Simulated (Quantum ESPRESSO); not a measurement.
# VO2: which magnetic order is lowest

Does VO2 prefer parallel or opposed moments, or none?

Method: LDA with U = 3.2 eV on V d (ortho-atomic projectors); plane waves with GBRV 1.5 LDA potentials, no spin-orbit coupling, in Quantum ESPRESSO 7.5.

### Step 1. The starting structure

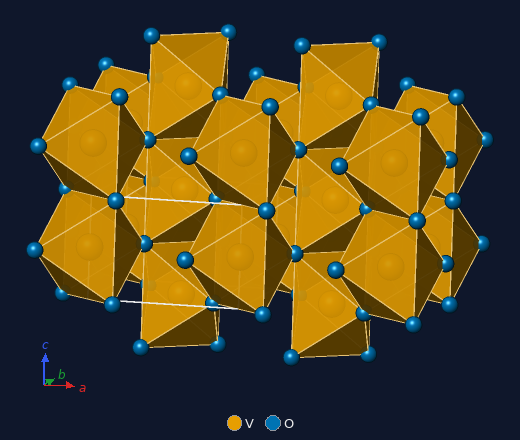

The starting structure, seen slightly off an axis (vanadium orange, oxygen blue). 2×1×2 cells are drawn. Some periodic images of atoms are drawn too.

The cell comes from Materials Project 2023-11-01, a database of computed structures, and need not be the stable phase.

### Step 2. Start 1: ferro ++

The signs are those of the starting moments on the seeded atoms, the atoms that are given a moment.

Input file pw.in:

```
&CONTROL
  calculation = 'scf'
  prefix = 'pwscf'
  outdir = './tmp'
  pseudo_dir = './pseudo'
  disk_io = 'nowf'
/
&SYSTEM
  ibrav = 0
  nat = 6
  ntyp = 2
  ecutwfc = 40
  ecutrho = 280
  nbnd = 37
  occupations = 'smearing'
  smearing = 'fd'
  degauss = 0.00734986
  nspin = 2
  starting_magnetization(1) = 0.1538
  starting_magnetization(2) = 0
/
&ELECTRONS
  conv_thr = 1.2d-08
  electron_maxstep = 150
  mixing_beta = 0.3
/
ATOMIC_SPECIES
V      50.9415 v_lda_v1.4.uspp.F.UPF
O      15.9990 o_lda_v1.2.uspp.F.UPF
CELL_PARAMETERS bohr
   8.4636184396    0.0000000000    0.0000000000
   0.0000000000    8.5595371582    0.0000000000
   0.0000000000    0.0000000000    5.7400620008
ATOMIC_POSITIONS crystal
V       0.0000000000    0.0000000000    0.5000000000
V       0.5000000000    0.5000000000    0.0000000000
O       0.2902670000    0.3083260000    0.5000000000
O       0.7097330000    0.6916740000    0.5000000000
O       0.2097330000    0.8083260000    0.0000000000
O       0.7902670000    0.1916740000    0.0000000000
K_POINTS automatic
8 8 8 0 0 0
HUBBARD {ortho-atomic}
U V-3d 3.2000
```

Launch:

```bash
> OMP_NUM_THREADS=1 mpirun -n 2 pw.x -nk 2 -in pw.in > pw.out
```

The log of the run:

```text
Program PWSCF v.7.5 starts

     Message from routine setup:
     using ibrav=0 with symmetry is DISCOURAGED, use correct ibrav instead

     K-points division:     npool     =       2
     Subspace diagonalization in iterative solution of the eigenvalue problem:

     G-vector sticks info
     --------------------
     sticks:   dense  smooth     PW     G-vecs:    dense   smooth      PW
     Sum        1609     925    293                32855    14219    2505

     Using Slab Decomposition

     bravais-lattice index     =            0
     lattice parameter (alat)  =       8.4636  a.u.
     unit-cell volume          =     415.8368 (a.u.)^3
     number of atoms/cell      =            6
     number of atomic types    =            2
     number of electrons       =        50.00
     number of Kohn-Sham states=           37
     kinetic-energy cutoff     =      40.0000  Ry
     charge density cutoff     =     280.0000  Ry
     scf convergence threshold =      1.2E-08
     mixing beta               =       0.3000
     number of iterations used =            8  plain     mixing
     Exchange-correlation= SLA  PZ   NOGX NOGC
                           (   1   1   0   0   0   0   0)
     Hubbard projectors: ortho-atomic
     Hubbard parameters of DFT+U (Dudarev formulation) in eV:
     U(V-3d) =  3.2000

     Internal variables: lda_plus_u =T, lda_plus_u_kind = 0

     Internal variables: orbital_resolved =F, hub_pot_fix =F, apply_U = F

     celldm(1)=   8.463618  celldm(2)=   0.000000  celldm(3)=   0.000000
     celldm(4)=   0.000000  celldm(5)=   0.000000  celldm(6)=   0.000000

     crystal axes: (cart. coord. in units of alat)
               a(1) = (   1.000000   0.000000   0.000000 )
               a(2) = (   0.000000   1.011333   0.000000 )
               a(3) = (   0.000000   0.000000   0.678204 )

     reciprocal axes: (cart. coord. in units 2 pi/alat)
               b(1) = (  1.000000  0.000000  0.000000 )
               b(2) = (  0.000000  0.988794  0.000000 )
               b(3) = (  0.000000  0.000000  1.474482 )

     PseudoPot. # 1 for V  read from file:
     v_lda_v1.4.uspp.F.UPF
     Pseudo is Ultrasoft + core correction, Zval = 13.0
     Generated by new atomic code, or converted to UPF format
     Using radial grid of  853 points,  6 beta functions with:
                l(1) =   0
                l(2) =   0
                l(3) =   1
                l(4) =   1
                l(5) =   2
                l(6) =   2
     Q(r) pseudized with  8 coefficients,  rinner =    1.100   1.100   1.100
                                                       1.100   1.100

     PseudoPot. # 2 for O  read from file:
     o_lda_v1.2.uspp.F.UPF
     Pseudo is Ultrasoft + core correction, Zval =  6.0
     Generated by new atomic code, or converted to UPF format
     Using radial grid of  737 points,  5 beta functions with:
                l(1) =   0
                l(2) =   0
                l(3) =   1
                l(4) =   1
                l(5) =   2
     Q(r) pseudized with  8 coefficients,  rinner =    0.900   0.900   0.900
                                                       0.900   0.900

     atomic species   valence    mass     pseudopotential
     V                13.00    50.94150     V ( 1.00)
     O                 6.00    15.99900     O ( 1.00)

     Starting magnetic structure
     atomic species   magnetization
     V               0.154
     O               0.000

      8 Sym. Ops., with inversion, found ( 4 have fractional translation)

   Cartesian axes

     site n.     atom                  positions (alat units)
         1        V      tau(   1) = (   0.0000000   0.0000000   0.3391021  )
         2        V      tau(   2) = (   0.5000000   0.5056665   0.0000000  )
         3        O      tau(   3) = (   0.2902670   0.3118203   0.3391021  )
         4        O      tau(   4) = (   0.7097330   0.6995128   0.3391021  )
         5        O      tau(   5) = (   0.2097330   0.8174868   0.0000000  )
         6        O      tau(   6) = (   0.7902670   0.1938463   0.0000000  )

     number of k points=   125  Fermi-Dirac smearing, width (Ry)=  0.0073

     Number of k-points >= 100: set verbosity='high' to print them.

     Dense  grid:    32855 G-vectors     FFT dimensions: (  48,  48,  32)

     Smooth grid:    14219 G-vectors     FFT dimensions: (  36,  36,  24)

     Check: negative core charge=   -0.000004
     Generating pointlists ...
     new r_m :   0.1757 (alat units)  1.4873 (a.u.) for type    1
     new r_m :   0.1757 (alat units)  1.4873 (a.u.) for type    2

     Initial potential from superposition of free atoms

     starting charge      49.9979, renormalised to      50.0000

     negative rho (up, down):  1.000E-03 7.300E-04

     STARTING HUBBARD OCCUPATIONS:

     =================== HUBBARD OCCUPATIONS ===================
     ------------------------ ATOM    1 ------------------------
     Tr[ns(  1)] (up, down, total) =   3.00000  0.00000  3.00000
     Atomic magnetic moment for atom   1 =   3.00000
     [... lines left out ...]
     ------------------------ ATOM    2 ------------------------
     Tr[ns(  2)] (up, down, total) =   3.00000  0.00000  3.00000
     Atomic magnetic moment for atom   2 =   3.00000
     [... lines left out ...]
     Number of occupied Hubbard levels =    6.0000

     Atomic wfc used for Hubbard projectors are orthogonalized

     Starting wfcs are   36 randomized atomic wfcs +    1 random wfcs

     Self-consistent Calculation

     iteration #  1     ecut=    40.00 Ry     beta= 0.30
     Davidson diagonalization with overlap
     ethr =  1.00E-02,  avg # of iterations =  5.6

     =================== HUBBARD OCCUPATIONS ===================
     ------------------------ ATOM    1 ------------------------
     Tr[ns(  1)] (up, down, total) =   1.65784  0.46818  2.12602
     Atomic magnetic moment for atom   1 =   1.18965
     [... lines left out ...]
     ------------------------ ATOM    2 ------------------------
     Tr[ns(  2)] (up, down, total) =   1.65784  0.46818  2.12602
     Atomic magnetic moment for atom   2 =   1.18965
     [... lines left out ...]
     Number of occupied Hubbard levels =    4.2520

     negative rho (up, down):  1.063E-03 1.280E-03

     total energy              =    -418.62478271 Ry
     estimated scf accuracy    <       2.94640019 Ry

     total magnetization       =     2.00 Bohr mag/cell
     absolute magnetization    =     2.66 Bohr mag/cell

     iteration #  2     ecut=    40.00 Ry     beta= 0.30
     Davidson diagonalization with overlap
     ethr =  5.89E-03,  avg # of iterations =  2.0

     negative rho (up, down):  7.590E-04 1.404E-03

     total energy              =    -419.09172991 Ry
     estimated scf accuracy    <       1.02609586 Ry

     total magnetization       =     2.23 Bohr mag/cell
     absolute magnetization    =     4.15 Bohr mag/cell

     iteration #  3     ecut=    40.00 Ry     beta= 0.30
     Davidson diagonalization with overlap
     ethr =  2.05E-03,  avg # of iterations =  1.1

     negative rho (up, down):  6.358E-04 1.740E-03

     total energy              =    -419.25947568 Ry
     estimated scf accuracy    <       0.17465919 Ry

     total magnetization       =     2.00 Bohr mag/cell
     absolute magnetization    =     2.96 Bohr mag/cell

     [... further iterations left out ...]

     iteration # 24     ecut=    40.00 Ry     beta= 0.30
     Davidson diagonalization with overlap
     ethr =  4.50E-09,  avg # of iterations =  2.0

     negative rho (up, down):  3.436E-04 2.182E-03

     total energy              =    -419.29561744 Ry
     estimated scf accuracy    <       0.00000019 Ry

     total magnetization       =     2.00 Bohr mag/cell
     absolute magnetization    =     3.26 Bohr mag/cell

     iteration # 25     ecut=    40.00 Ry     beta= 0.30
     Davidson diagonalization with overlap
     ethr =  3.81E-10,  avg # of iterations =  1.1

     negative rho (up, down):  3.444E-04 2.182E-03

     total energy              =    -419.29561730 Ry
     estimated scf accuracy    <       0.00000012 Ry

     total magnetization       =     2.00 Bohr mag/cell
     absolute magnetization    =     3.26 Bohr mag/cell

     iteration # 26     ecut=    40.00 Ry     beta= 0.30
     Davidson diagonalization with overlap
     ethr =  2.40E-10,  avg # of iterations =  2.0

     negative rho (up, down):  3.447E-04 2.181E-03

     total energy              =    -419.29561757 Ry
     estimated scf accuracy    <       0.00000002 Ry

     total magnetization       =     2.00 Bohr mag/cell
     absolute magnetization    =     3.25 Bohr mag/cell

     iteration # 27     ecut=    40.00 Ry     beta= 0.30
     Davidson diagonalization with overlap
     ethr =  3.65E-11,  avg # of iterations =  1.9

     negative rho (up, down):  3.447E-04 2.181E-03

     Magnetic moment per site  (integrated on atomic sphere of radius R)
     atom   1 (R=0.176)  charge=  9.4343  magn=  0.9906
     atom   2 (R=0.176)  charge=  9.4343  magn=  0.9906
     atom   3 (R=0.176)  charge=  5.2524  magn= -0.1466
     atom   4 (R=0.176)  charge=  5.2524  magn= -0.1466
     atom   5 (R=0.176)  charge=  5.2524  magn= -0.1466
     atom   6 (R=0.176)  charge=  5.2524  magn= -0.1466

     End of self-consistent calculation

     =================== HUBBARD OCCUPATIONS ===================
     ------------------------ ATOM    1 ------------------------
     Tr[ns(  1)] (up, down, total) =   2.26698  0.92877  3.19575
     Atomic magnetic moment for atom   1 =   1.33821
     [... lines left out ...]
     ------------------------ ATOM    2 ------------------------
     Tr[ns(  2)] (up, down, total) =   2.26698  0.92877  3.19575
     Atomic magnetic moment for atom   2 =   1.33821
     [... lines left out ...]
     Number of occupied Hubbard levels =    6.3915

     Number of k-points >= 100: set verbosity='high' to print the bands.

     the Fermi energy is     9.5591 ev

!    total energy              =    -419.29561760 Ry
     estimated scf accuracy    <          4.6E-09 Ry
     smearing contrib. (-TS)   =      -0.00986639 Ry
     internal energy E=F+TS    =    -419.28575121 Ry

     The total energy is F=E-TS. E is the sum of the following terms:
     one-electron contribution =    -161.89246536 Ry
     hartree contribution      =     103.93606867 Ry
     xc contribution           =     -67.11456551 Ry
     ewald contribution        =    -294.65795026 Ry
     Hubbard energy            =       0.44316125 Ry

     total magnetization       =     2.00 Bohr mag/cell
     absolute magnetization    =     3.25 Bohr mag/cell

     convergence has been achieved in  27 iterations

=------------------------------------------------------------------------------=
   JOB DONE.
=------------------------------------------------------------------------------=
```

It took 5.5 min on 2 MPI ranks of Arm Neoverse V1, shared host; peak memory 0.6 GiB; 11 min of CPU time.

Spin moment in the atom's sphere by atom:

| atom | spin moment in the atom's sphere (μB) |
| --- | --- |
| V1 | 0.991 |
| V2 | 0.991 |
| O3 | -0.147 |
| O4 | -0.147 |
| O5 | -0.147 |
| O6 | -0.147 |

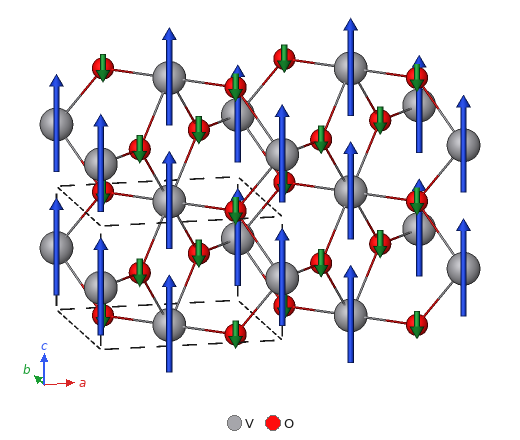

Spin moment in the atom's sphere as arrows, the longest 0.991 μB. Up and down stand for the sign. Arrows give size and sign along the axis of quantisation, drawn up and down the page. Each arrow also spans its atom, so small moments look longer than they are. The two directions have two colours. 2×1×2 cells are drawn. Some periodic images of atoms are drawn too.

This step gave:

| Item | Value |
| --- | --- |
| smearing term TS | 0.1342 eV |
| magnetization | 2 μB |
| absolute magnetization | 3.254 μB |
| final state | ferromagnetic |

[end of part 1 of 3]

[Logs and program files are shortened in this print: banners, set-up blocks, solver, clock and traceback lines can be left out without a mark of their own.]

[Logs are printed without paths, hosts, clocks, repeated set-up lines and the standing remarks that a program may print on its own settings, such as how far it seeks lower states.]

[Hosts, paths, dates, database ids (printed as entryN), source tags and the programs' standing remarks are cut or masked in the printed files.]

[Where a cell is said to come from a database of computed structures, the database is the Materials Project.]
